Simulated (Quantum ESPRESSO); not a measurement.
# AgBr: electron bands

Bromargyrite (AgBr), cubic, space group Fm3̄m (No. 225), a = 5.774 Å. The plot shows bands calculated in Quantum ESPRESSO with the PBE functional (a plane-wave cutoff of 1034 eV). Dots are the computed points. Zero is the top of the valence band.

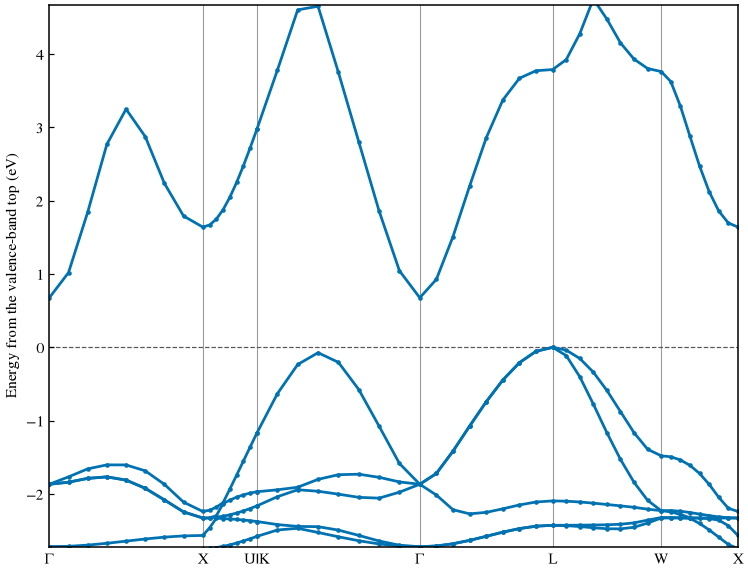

Along this path the valence-band top lies at L and the conduction-band bottom at Γ. The gap between them is 0.68 eV and indirect; the smallest vertical gap is 2.54 eV, at Γ. Gaps from PBE tend to fall short of measured ones, often by a third or more. The run leaves out spin–orbit coupling, which splits some of these bands by up to a few tenths of an eV.

| point | highest filled (eV) | lowest empty (eV) | difference (eV) |
| --- | --- | --- | --- |
| Γ | −1.87 | 0.68 | 2.54 |
| X | −2.24 | 1.64 | 3.88 |
| U | −1.17 | 2.98 | 4.15 |
| K | −1.17 | 2.98 | 4.15 |
| L | 0.00 | 3.79 | 3.79 |
| W | −1.48 | 3.76 | 5.24 |

Wall times in the study that this comes from, which may hold more runs than are used here (Quantum ESPRESSO's pw.x, PBE, AgBr, 2 atoms, cutoff 76 Ry), all on 4 MPI ranks of Arm Neoverse V2, shared host:

| run | k-mesh | wall time |
| --- | --- | --- |
| SCF | 6×6×6 | 5.9 s |
| bands at fixed density | – | 4.5 s |

Each time is that of one step. Some steps read the files of earlier runs, which need not all be listed here.

[This study's Quantum ESPRESSO runs used version 7.5.]
